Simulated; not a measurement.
**Geometry relaxation, with input and output: Al4N4H4F4**

The run: geometry relaxation of Al4N4H4F4 ((FAlNH)4 cubane). Method and program: RKS PBE-D4/def2-SVP.

The geometry: GFN2-xTB start. Figures and captions count atoms from 1; the log counts them from 0 in places.

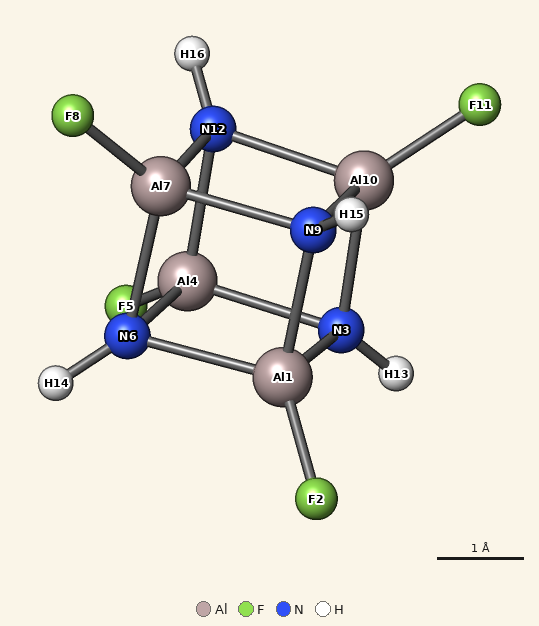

Fig. 1: The input geometry (ball-and-stick view, seen at a tilt; atoms are numbered from 1 in the order of the input). Sticks mark near contacts. Bond lengths as drawn: Al–F 1.64 Å, Al–N 1.93 Å and H–N 1.02 Å.

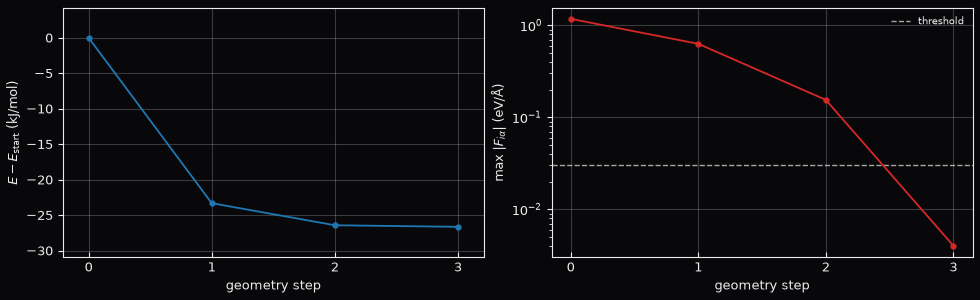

Fig. 2: Progress of the relaxation, step by step (the first geometry is step 0 here and step 1 in the log).

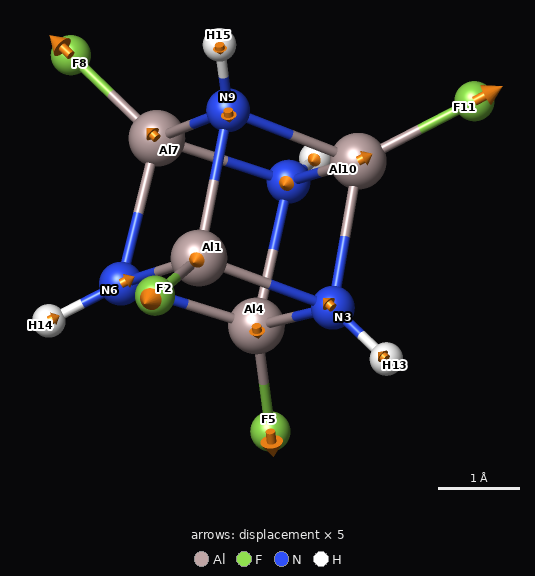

Fig. 3: The starting structure with the displacements as orange arrows, magnified 5 times (ball-and-stick view, seen at a tilt). The two geometries are laid on each other by the best rigid fit. The energy falls by 26.6 kJ/mol in 3 geometry steps. Largest force component: 1.2 eV/Å at the start, 0.004 eV/Å at the end. The largest moves after the best rigid fit, 0.081 Å, are those of F2, F5, F8 and F11. By element the largest moves are F 0.081 Å, Al 0.041 Å, N 0.039 Å, H 0.030 Å. Among the contacts that change: Al10–F11 1.638 → 1.678 Å, N12–H16 1.016 → 1.025 Å. Among the angles that change: Al4–N12–Al7 87.0° → 89.8°, N6–Al7–N9 92.9° → 90.2°. (Atoms are counted from 1 in the order of the input.)

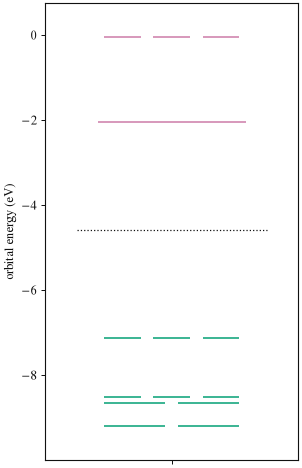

Fig. 4: Orbital energies near the frontier; the dotted line parts filled from empty levels, and levels within 0.02 eV of each other stand side by side. Highest filled −7.13 eV, lowest empty −2.05 eV, 5.08 eV apart.

The input and output of the run follow.

## Input file
```yaml
crystal:
  periodic: [false, false, false]
  atoms:
    - {symbol: Al, position_ang: [-0.783700, 1.429370, 0.042420]}
    - {symbol: F, position_ang: [-1.573470, 2.864000, 0.083280]}
    - {symbol: N, position_ang: [-1.194740, -0.039400, 1.231000]}
    - {symbol: Al, position_ang: [-1.065130, -1.194520, -0.313450]}
    - {symbol: F, position_ang: [-2.133840, -2.395910, -0.627390]}
    - {symbol: N, position_ang: [-0.750870, 0.285810, -1.516940]}
    - {symbol: Al, position_ang: [1.134710, 0.037030, -1.170370]}
    - {symbol: F, position_ang: [2.276700, 0.074580, -2.344510]}
    - {symbol: N, position_ang: [1.120300, 1.257750, 0.329880]}
    - {symbol: Al, position_ang: [0.713370, -0.271940, 1.440540]}
    - {symbol: F, position_ang: [1.428810, -0.544180, 2.888980]}
    - {symbol: N, position_ang: [0.824860, -1.503920, -0.044670]}
    - {symbol: H, position_ang: [-1.899700, -0.062040, 1.962200]}
    - {symbol: H, position_ang: [-1.194930, 0.455590, -2.414770]}
    - {symbol: H, position_ang: [1.783980, 2.002010, 0.524330]}
    - {symbol: H, position_ang: [1.313640, -2.394220, -0.070530]}
basis:
  gaussian: {orbitals: def2-SVP}
hamiltonian: {xc: pbe, dispersion: d4}
scf: {lower_state_search: "off"}
output: {orbitals: {seedname: orbitals}}
relax: {f_tol: 0.03, max_steps: 70}
```

Launch command:
```bash
dft run in.yaml --threads 2 --pin off --events-out ev --progress --plain --max-ram 32768MiB --backend cuda --devices 0, --max-vram 18GiB
```

## What the program printed
```
Functional definition: PBE
  name "PBE"
  cite "Perdew, Burke & Ernzerhof, Phys. Rev. Lett. 77, 3865 (1996) doi:10.1103/PhysRevLett.77.3865"
  parent pbe
  parameter kappa = 0.804
  parameter beta = 0.06672455060314922
  exchange = pbe_x(kappa = kappa, mu = beta*pi^2/3)
  correlation = pbe_c(beta = beta)
these checks for a lower state are left out or cut short: stability, starts, cluster_reference, orbital_swaps, neighbouring_geometries, increment
2284 factors; their error is unknown
mean field evaluation 1: about -43211.7137 eV, gradient 1.4e2 eV
mean field evaluation 2: about -43129.5325 eV, gradient 2.3e2 eV
mean field evaluation 4: about -43246.0827 eV, gradient 1.5e1 eV
mean field evaluation 8: about -43246.3455 eV, gradient 2.3e-1 eV
mean field evaluation 16: about -43246.3457 eV, gradient 1.2e-3 eV
mean field -43246.34565399 eV, -1589.2738893581 hartree, gradient 4.7e-6 eV, S^2 0.000000; 0 other end points of the search recorded, 0 dependent functions left out
the calculation of the forces begins
reference -43246.34571898 eV, -1589.2738917466 hartree; 60, 60 occupied and 144, 144 virtual orbitals, 2284 factors
relax step   1: F+E_penalty+E_count = -43247.07029476 eV  Δ(F+E_penalty+E_count) = +0.000e0 eV  max|allowed force component| = 1.178e0 eV/Å  Δτ_max = 0.0000 Å  (18 SCF iters, accepted)
these checks for a lower state are left out or cut short: stability, starts, cluster_reference, orbital_swaps, neighbouring_geometries, increment
2284 factors; their error is unknown
mean field -43246.59137974 eV, -1589.2829196128 hartree, gradient 6.7e-7 eV, S^2 0.000000; 0 other end points of the search recorded, 0 dependent functions left out
the calculation of the forces begins
reference -43246.59144394 eV, -1589.2829219724 hartree; 60, 60 occupied and 144, 144 virtual orbitals, 2284 factors
relax step   2: F+E_penalty+E_count = -43247.31191676 eV  Δ(F+E_penalty+E_count) = -2.416e-1 eV  max|allowed force component| = 6.305e-1 eV/Å  Δτ_max = 0.0591 Å  (19 SCF iters, accepted)
these checks for a lower state are left out or cut short: stability, starts, cluster_reference, orbital_swaps, neighbouring_geometries, increment
2284 factors; their error is unknown
mean field evaluation 32: about -43246.6262 eV, gradient 7.6e-5 eV
mean field -43246.62616209 eV, -1589.2841978407 hartree, gradient 1.6e-6 eV, S^2 0.000000; 0 other end points of the search recorded, 0 dependent functions left out
the calculation of the forces begins
reference -43246.62622630 eV, -1589.2842002003 hartree; 60, 60 occupied and 144, 144 virtual orbitals, 2284 factors
relax step   3: F+E_penalty+E_count = -43247.34414442 eV  Δ(F+E_penalty+E_count) = -3.223e-2 eV  max|allowed force component| = 1.551e-1 eV/Å  Δτ_max = 0.0160 Å  (19 SCF iters, accepted)
these checks for a lower state are left out or cut short: stability, starts, cluster_reference, orbital_swaps, neighbouring_geometries, increment
2284 factors; their error is unknown
mean field -43246.62942597 eV, -1589.2843177862 hartree, gradient 1.5e-6 eV, S^2 0.000000; 0 other end points of the search recorded, 0 dependent functions left out
the calculation of the forces begins
reference -43246.62949017 eV, -1589.2843201455 hartree; 60, 60 occupied and 144, 144 virtual orbitals, 2284 factors
relax step   4: F+E_penalty+E_count = -43247.34646425 eV  Δ(F+E_penalty+E_count) = -2.320e-3 eV  max|allowed force component| = 4.022e-3 eV/Å  Δτ_max = 0.0059 Å  (20 SCF iters, accepted)
Total energy: -43247.34652845 eV, -1589.3106708163 hartree
Atom 0 at    -0.803543     1.464738     0.043285 Å, force    -0.002861     0.003054    -0.000875 eV/Å
Atom 1 at    -1.610864     2.935411     0.086306 Å, force     0.000209     0.000129     0.000241 eV/Å
Atom 2 at    -1.167982    -0.038270     1.203634 Å, force     0.001178     0.000694     0.001212 eV/Å
Atom 3 at    -1.091028    -1.224634    -0.320943 Å, force    -0.001755    -0.004022    -0.001294 eV/Å
Atom 4 at    -2.186201    -2.454733    -0.643367 Å, force    -0.000177     0.000164     0.000028 eV/Å
Atom 5 at    -0.733832     0.279106    -1.482562 Å, force    -0.000628     0.000868     0.000524 eV/Å
Atom 6 at     1.163379     0.038040    -1.199188 Å, force     0.003582     0.000752    -0.002083 eV/Å
Atom 7 at     2.332003     0.076497    -2.403075 Å, force    -0.000151    -0.000081    -0.000159 eV/Å
Atom 8 at     1.095037     1.229437     0.322257 Å, force     0.000770    -0.001000    -0.000845 eV/Å
Atom 9 at     0.731117    -0.278162     1.476818 Å, force     0.001037     0.000078     0.003977 eV/Å
Atom 10 at     1.464895    -0.557300     2.960110 Å, force     0.000189    -0.000092    -0.000100 eV/Å
Atom 11 at     0.806716    -1.470282    -0.043373 Å, force    -0.000758    -0.000278    -0.000395 eV/Å
Atom 12 at    -1.880942    -0.061453     1.939215 Å, force    -0.002533    -0.000278     0.001650 eV/Å
Atom 13 at    -1.182224     0.449855    -2.387945 Å, force    -0.001206     0.000255    -0.002687 eV/Å
Atom 14 at     1.764168     1.980146     0.518805 Å, force     0.001688     0.002292     0.000849 eV/Å
Atom 15 at     1.299291    -2.368387    -0.069976 Å, force     0.001418    -0.002536    -0.000044 eV/Å
Dipole moment:     0.000113     0.000083     0.000045 e Å
Checks for a lower state left out: stability, starts, cluster_reference, orbital_swaps, neighbouring_geometries, increment
```

## Trajectory as extended XYZ (Å, eV, eV/Å), 4 frames, from step=1 to step=4
```
16
Properties=species:S:1:pos:R:3:forces:R:3 step=1 energy=-43247.07029
Al   -0.7837    1.4294    0.0424    0.0855  -0.1630  -0.0055
F    -1.5735    2.8640    0.0833   -0.6309   1.1510   0.0343
N    -1.1947   -0.0394    1.2310    0.9251   0.0348  -0.9500
Al   -1.0651   -1.1945   -0.3135    0.1182   0.1276   0.0346
F    -2.1338   -2.3959   -0.6274   -0.8536  -0.9583  -0.2520
N    -0.7509    0.2858   -1.5169    0.5832  -0.2222   1.1777
Al    1.1347    0.0370   -1.1704   -0.1203  -0.0008   0.1309
F     2.2767    0.0746   -2.3445    0.9095   0.0300  -0.9380
N     1.1203    1.2577    0.3299   -0.8674  -0.9745  -0.2589
Al    0.7134   -0.2719    1.4405   -0.0780   0.0358  -0.1581
F     1.4288   -0.5442    2.8890    0.5726  -0.2185   1.1571
N     0.8249   -1.5039   -0.0447   -0.6373   1.1584   0.0321
H    -1.8997   -0.0620    1.9622   -0.2116  -0.0068   0.2125
H    -1.1949    0.4556   -2.4148   -0.1328   0.0504  -0.2646
H     1.7840    2.0020    0.5243    0.1953   0.2181   0.0573
H     1.3136   -2.3942   -0.0705    0.1424  -0.2621  -0.0097
16
Properties=species:S:1:pos:R:3:forces:R:3 step=2 energy=-43247.31192
Al   -0.8039    1.4661    0.0436    0.3410  -0.6305  -0.0221
F    -1.6014    2.9161    0.0851   -0.3372   0.6165   0.0189
N    -1.1641   -0.0382    1.1992   -0.0043   0.0027   0.0128
Al   -1.0922   -1.2255   -0.3212    0.4665   0.5206   0.1352
F    -2.1722   -2.4392   -0.6389   -0.4571  -0.5130  -0.1349
N    -0.7313    0.2782   -1.4774   -0.0047   0.0032  -0.0093
Al    1.1641    0.0380   -1.2003   -0.4950  -0.0135   0.5137
F     2.3175    0.0760   -2.3872    0.4867   0.0161  -0.5022
N     1.0913    1.2253    0.3213    0.0081   0.0058  -0.0004
Al    0.7316   -0.2787    1.4776   -0.3116   0.1231  -0.6283
F     1.4547   -0.5539    2.9411    0.3067  -0.1171   0.6192
N     0.8038   -1.4652   -0.0435    0.0048  -0.0124  -0.0008
H    -1.8734   -0.0610    1.9335   -0.1128  -0.0043   0.1119
H    -1.1780    0.4488   -2.3797   -0.0704   0.0263  -0.1404
H     1.7585    1.9734    0.5167    0.1036   0.1158   0.0315
H     1.2949   -2.3602   -0.0698    0.0755  -0.1393  -0.0047
16
Properties=species:S:1:pos:R:3:forces:R:3 step=3 energy=-43247.34414
Al   -0.8035    1.4651    0.0435    0.0808  -0.1540  -0.0071
F    -1.6086    2.9301    0.0857   -0.0840   0.1550   0.0053
N    -1.1668   -0.0383    1.2021   -0.0272   0.0013   0.0345
Al   -1.0914   -1.2247   -0.3210    0.1142   0.1244   0.0322
F    -2.1824   -2.4507   -0.6421   -0.1149  -0.1285  -0.0340
N    -0.7330    0.2788   -1.4809   -0.0192   0.0087  -0.0373
Al    1.1634    0.0380   -1.1995   -0.1186  -0.0020   0.1259
F     2.3283    0.0764   -2.3987    0.1218   0.0040  -0.1263
N     1.0938    1.2281    0.3220    0.0290   0.0293   0.0061
Al    0.7312   -0.2784    1.4769   -0.0761   0.0317  -0.1513
F     1.4619   -0.5565    2.9551    0.0772  -0.0296   0.1551
N     0.8057   -1.4686   -0.0435    0.0198  -0.0391  -0.0017
H    -1.8788   -0.0612    1.9383   -0.0112  -0.0009   0.0081
H    -1.1812    0.4498   -2.3861   -0.0063   0.0019  -0.0119
H     1.7630    1.9786    0.5182    0.0087   0.0099   0.0034
H     1.2983   -2.3665   -0.0700    0.0061  -0.0121  -0.0008
16
Properties=species:S:1:pos:R:3:forces:R:3 step=4 energy=-43247.34646
Al   -0.8035    1.4647    0.0433   -0.0029   0.0031  -0.0009
F    -1.6109    2.9354    0.0863    0.0002   0.0001   0.0002
N    -1.1680   -0.0383    1.2036    0.0012   0.0007   0.0012
Al   -1.0910   -1.2246   -0.3209   -0.0018  -0.0040  -0.0013
F    -2.1862   -2.4547   -0.6434   -0.0002   0.0002   0.0000
N    -0.7338    0.2791   -1.4826   -0.0006   0.0009   0.0005
Al    1.1634    0.0380   -1.1992    0.0036   0.0008  -0.0021
F     2.3320    0.0765   -2.4031   -0.0002  -0.0001  -0.0002
N     1.0950    1.2294    0.3223    0.0008  -0.0010  -0.0008
Al    0.7311   -0.2782    1.4768    0.0010   0.0001   0.0040
F     1.4649   -0.5573    2.9601    0.0002  -0.0001  -0.0001
N     0.8067   -1.4703   -0.0434   -0.0008  -0.0003  -0.0004
H    -1.8809   -0.0615    1.9392   -0.0025  -0.0003   0.0016
H    -1.1822    0.4499   -2.3879   -0.0012   0.0003  -0.0027
H     1.7642    1.9801    0.5188    0.0017   0.0023   0.0008
H     1.2993   -2.3684   -0.0700    0.0014  -0.0025   0.0000
```

## Key numbers

```json
{"quantity": "outcome", "value": "converged"}
{"quantity": "total energy", "value": "−43247.3465 eV"}
{"quantity": "mean-field energy", "value": "−43246.6295 eV"}
{"quantity": "dispersion energy", "value": "−0.7170 eV"}
{"quantity": "HOMO", "value": "−7.13 eV"}
{"quantity": "LUMO", "value": "−2.05 eV"}
{"quantity": "largest force (length of the vector) at the end", "value": "0.005 eV/Å"}
{"quantity": "dipole moment", "value": "0.00 D"}
{"quantity": "hardware", "value": "2 CPU threads and a GPU, shared host"}
{"quantity": "wall time", "value": "13 s (CPU time 13 s)"}
{"quantity": "peak memory", "value": "0.85 GiB"}
```

Hardware: one NVIDIA H100 GPU, with 2 threads of AMD EPYC 7R13. The machine and GPU were shared with other jobs. The program was a development build.
